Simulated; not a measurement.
# EuNiGe$_{2}$: density-of-states calculation (part 1 of 4)

- system: EuNiGe$_{2}$ (disordered cell, 16 atoms in the cell)
- method: DFT PBE, scalar-relativistic, plane waves, PAW, spin-polarised

The structure derives from a Materials Project entry. It belongs to a series of runs on one base structure; here: the glass on a finer mesh. Figures and captions count atoms from 1; the log counts them from 0 in places.

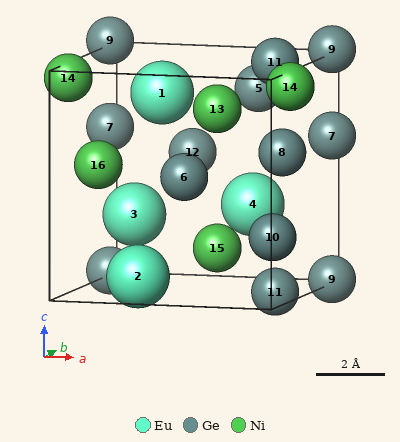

Fig. 1: The structure (spheres-only view of the cell of the calculation, seen slightly off an axis; atoms are numbered from 1 in the order of the input). An atom can appear more than once, as a periodic image.

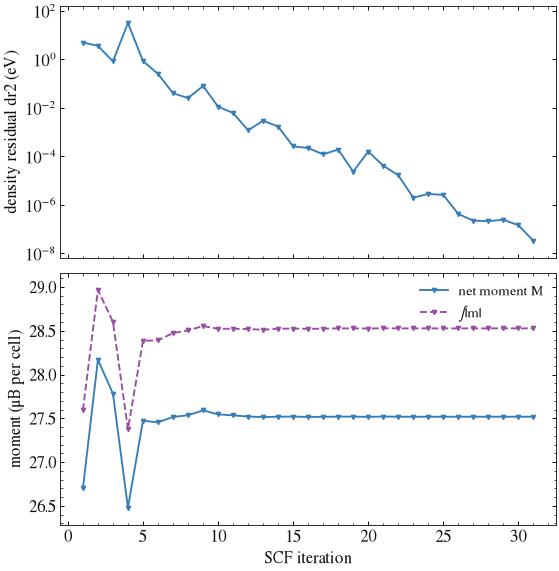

Fig. 2: Convergence of the self-consistent field: density residual dr2 and magnetic moment against the SCF iteration. The residual falls unevenly and jumps up by a factor of two or more 4 times on the way down. The net moment goes from 26.7 to 27.5 μB per cell.

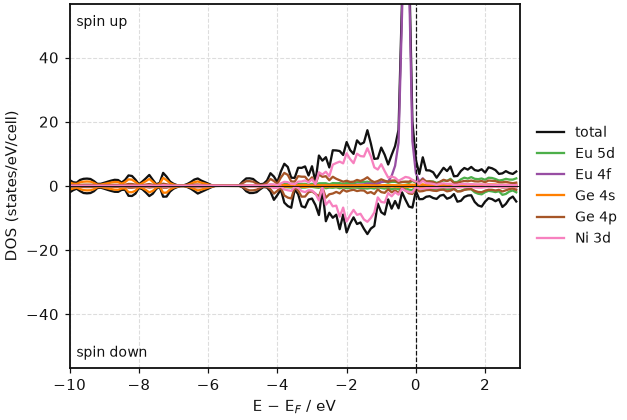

Fig. 3: Density of states (projected on Löwdin-orthogonalised atomic shells), with energies from the Fermi level. There are states at the Fermi level: a metal at this level of theory.

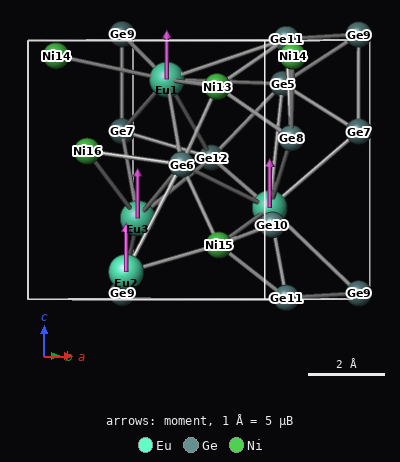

Fig. 4: Magnetic moments of the sites as pink arrows (ball-and-stick view of the cell of the calculation, seen at an oblique angle; atoms are numbered from 1 in the order of the input); small moments hardly show. The run is collinear, so the axis drawn is arbitrary. Site moments: Eu3 (6.74 μB); Eu1 (6.68 μB); Eu4 (6.65 μB); Eu2 (6.55 μB); Ni15 (−0.10 μB); Ni14 (−0.09 μB); Ni13 (−0.05 μB). They are counted near the atoms and needn't add up to the moment of the cell.

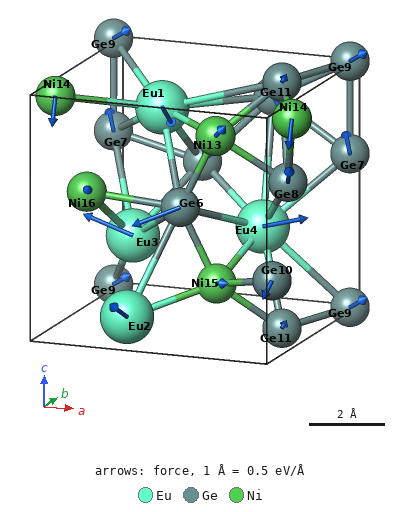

Fig. 5: Forces on the atoms as blue arrows (ball-and-stick view of the cell of the calculation, seen slightly off an axis; atoms are numbered from 1 in the order of the input). The largest act on Eu3 (0.75 eV/Å); Ge6 (0.71 eV/Å); Eu4 (0.64 eV/Å); Ge7 (0.62 eV/Å), among others. The geometry is not a stationary point of this energy.

The input that produced these results follows, with the program's output.

Input file
```yaml
crystal:
  lattice:
    - [6.8623757182, 0.0, 0.0]
    - [0.0, 6.8623757182, 0.0]
    - [0.0, 0.0, 6.8623757182]
  atoms:
    - { symbol: Eu, position: [0.3375043913, 0.5628494373, 0.8477282022], spin: 7.36 }
    - { symbol: Eu, position: [0.3646586623, 0.1130970343, 0.1059304698], spin: 7.26 }
    - { symbol: Eu, position: [0.2082012577, 0.5760063534, 0.3118060759], spin: 7.45 }
    - { symbol: Eu, position: [0.6890850135, 0.7496592099, 0.3516040553], spin: 7.37 }
    - { symbol: Ge, position: [0.6533804419, -0.0463708286, 0.8300337862] }
    - { symbol: Ge, position: [0.5162610106, 0.300305871, 0.520442033] }
    - { symbol: Ge, position: [0.0076336784, 0.8779712737, 0.646830701] }
    - { symbol: Ge, position: [0.9119713627, 0.4528897084, 0.6231294007] }
    - { symbol: Ge, position: [1.0059750333, 0.8828366622, 0.0213840715] }
    - { symbol: Ge, position: [0.9474138316, 0.190573615, 0.288719218] }
    - { symbol: Ge, position: [0.854878276, 0.5342614026, 1.0052419529] }
    - { symbol: Ge, position: [0.3642171399, 0.9278543922, 0.5446936629] }
    - { symbol: Ni, position: [0.6627645354, 0.3081770108, 0.8219695954] }
    - { symbol: Ni, position: [1.0116252889, 0.2419258491, 0.9401493037] }
    - { symbol: Ni, position: [0.6474818348, 0.3584907805, 0.2094597102] }
    - { symbol: Ni, position: [0.1566251576, 0.2102355067, 0.5718421545] }
basis:
  ecutwfc: 420
kpoints:
  mp_grid: { grid: [2, 2, 2] }
hamiltonian:
  xc: pbe
scf:
  occupations: { method: gaussian, width: 0.05 }
  lower_state_search: "off"
  n_extra_bands: 112
output:
  forces: true
  stress: true
  eigenvalues: true
  populations: true
  hubbard: { sites: [{ species: Eu, l: f }] }
  dos: { projected: true, de: 0.05 }
  bader: true
magnetization:
  spin_polarized: true
checkpoint:
  read: start.run
  write: ck
  compress: false
  write_wavefunctions: false
  write_every: 100000
```

Run as:
```bash
dft run input.yaml --threads 8 --pin off --max-ram 14336MiB --backend cpu --events-out ev --progress --plain --runs-dir out
```

What the program printed
```
Warning: checkpoint.read: spin seed differs: saved a497ca578269…, current 4d121b76af12…; the loaded state replaces the seed-built initial guess (but the starting_ns of a DFT+U solve that opens without the state's occupation matrices), so the run may converge into the producing seed's basin, or, where the symmetry group that follows from this deck's starting moments and starting_ns does not hold the saved magnetisation, lose that magnetisation at its first build. Where atoms have moved since the state was saved, this difference can also decide whether moments are moved with them. A self-consistent run of this deck without the state starts from its starting moments and, under a DFT+U term, its starting_ns
Eu: projections on atomic orbitals take those of the free atom [Kr 4d10] 4f7 5s2 5p6 5d0 6s2, of charge +0.00 (hamiltonian.pseudopotentials.projection_atoms); the dataset's partial waves leave at most 1.0e-3 of an orbital's norm unspanned inside its sphere
scf.n_extra_bands = 112 over 126 filled bands (N_el = 252.0): the run solves 238 bands
Engine: dft, aarch64-unknown-linux-gnu
Pseudopotentials: kind: paw
Pseudopotential: Eu, paw, valence charge 17, recommended cutoff 420 eV (normal), Eu.paw
Pseudopotential: Ge, paw, valence charge 14, recommended cutoff 420 eV (normal), Ge.paw
Pseudopotential: Ni, paw, valence charge 18, recommended cutoff 420 eV (normal), Ni.paw
Functional definition: PBE
  parameter kappa = 0.804
  parameter beta = 0.06672455060314922
  exchange = pbe_x(kappa = kappa, mu = beta*pi^2/3)
  correlation = pbe_c(beta = beta)
Crystal: 16 atoms, lattice volume = 323.164 Å³
Basis set: ecut = 420 eV, 6355 PW (Γ), exchange–correlation on 96×96×96 points (8 copies of the dense FFT grid, shifted against one another)
Bands: 238, of which v1, the nominal top of the filled ones, is band 126 counted from 1 (125 counted from 0)
Symmetry: 1 space group operations
Space group: P1 (ITA 1), of the structure as read, at distance tolerance 6.9e-5 Å
Magnetic group: BNS 1.1 (UNI 1), of the structure as read, at distance tolerance 6.9e-5 Å
k-points: 8
Non-local potential: Eu, projectors of the file, l = 0: 3, l = 1: 2, l = 2: 2, l = 3: 3
Non-local potential: Ge, projectors of the file, l = 0: 2, l = 1: 2, l = 2: 3, l = 3: 1
Non-local potential: Ni, projectors of the file, l = 0: 3, l = 1: 2, l = 2: 3, l = 3: 1
PAW form: soft (Blöchl's): semilocal exchange-correlation on the pseudo side does not see the compensation charge
PAW one-centre angular grid: Eu, 590 points (default); XC on 64 Gauss nodes
PAW one-centre angular grid: Ge, 590 points (default); XC on 64 Gauss nodes
PAW one-centre angular grid: Ni, 590 points (default); XC on 64 Gauss nodes
Initial density: read from a saved state, or passed on in memory by an earlier SCF of this step, an earlier step, the calling program or the single point that the run made first
Stability of the state it starts from, as read at its close in the collinear treatment: not read negative (Ritz values of 1 − χ₀K, real part plus size of imaginary part, from 0.78 to 1.5, by its mixing steps under no symmetry); its run was given moments
Starting moments: Σ|m| = 29.44 μB on 4 of 16 sites; this step starts from the density that it was given
Initial wavefunctions: pseudopotential atomic-orbital guess
Functional: x = pbe(κ = 0.804, μ = 0.2195149727645171), c = pbe(β = 0.06672455060314922)
iter 1 solved again at ethr=1.93e-3 eV; its pass at ethr=3.10e-3 eV (dr2=4.87e0 eV) is discarded
```

The PBE single point behind this (16 atoms in its input) needed 53 s of wall time on 8 threads of Arm Neoverse V1, with a peak memory of 2.8 GiB. The host was shared, and the program was a development build.
